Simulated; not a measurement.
# Atoms in BAsO₄

BAsO₄ in the tetragonal space group I4̄, with a = 4.508 Å and c = 6.800 Å. The picture shows the structure after relaxing cell and atoms with PBEsol.

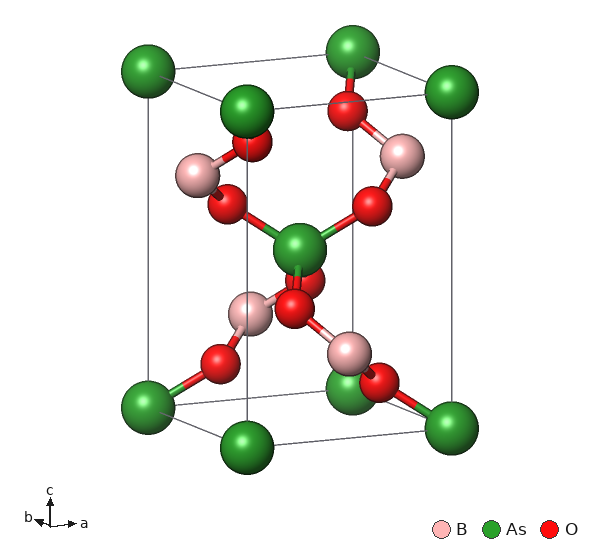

An atom on a face belongs half to this cell, one on an edge a quarter and one at a corner an eighth, since the neighbouring cells share it. That gives:

| element | place | drawn | share of each | atoms |
| --- | --- | --- | --- | --- |
| B | on a face | 4 | 1/2 | 2 |
| As | at a corner | 8 | 1/8 | 1 |
| As | inside | 1 | 1 | 1 |
| O | inside | 8 | 1 | 8 |

So the cell holds 2 B, 2 As and 8 O, which is two formula units of BAsO₄.

Its volume is 138.21 Å³ and the atoms in it weigh 299.46 u, so the density is 299.46 × 1.6605 / 138.21 = 3.60 g/cm³.

The run says nothing on whether this crystal structure is the stable one.

Measured cost: 94 s on 1 thread of Arm Neoverse V1, shared host (cell relaxation, PBEsol, BAsO4, 6 atoms, k-mesh 8×8×8, cutoff 420 eV).
